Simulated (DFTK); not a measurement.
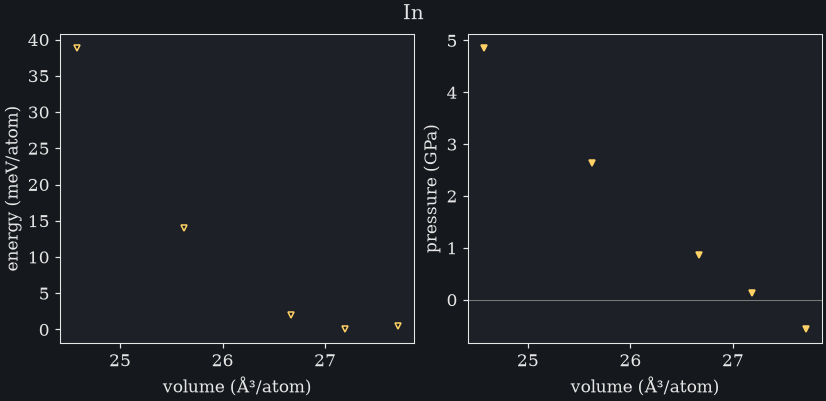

Plotted: energy and pressure against volume for In, space group I4/mmm (No. 139).

Cell as given: a = 3.377 Å, b = 3.377 Å, c = 3.377 Å, α = 122.45°, β = 122.45°, γ = 85.80°; 1 atom.

How it was computed, with DFTK 0.8.2: plane-wave DFT, no spin polarisation; energies at scaled volumes of the given cell, shape and fractions fixed, counted from the fit's minimum, third-order Birch-Murnaghan fit. Level: PBE.

- k mesh: 6×6×6
- occupations: Fermi–Dirac
- smearing width: 0.05 eV
- potentials: cp2k.nc.sr.pbe.v0_1.semicore.gth
- wave cutoff: 1578 eV

The points at volume 25.10 Å³/atom and 26.14 Å³/atom are left out of the plot. What values does the calculation give there?

```
volume (Å³/atom)  energy (meV/atom)  pressure (GPa)
           25.10              24.58            3.68
           26.14               6.55            1.71
```

Caveats: coarse k mesh; shape and atomic fractions are frozen while scaling, which makes layered, chain and framework solids too stiff.

Timing: the PBE equation of state behind this took 9.7 min of wall time on one thread of Intel Xeon Platinum 8259CL (Skylake/Cascade Lake). Command: `julia --threads=1 run.jl`. The host was shared with other jobs.
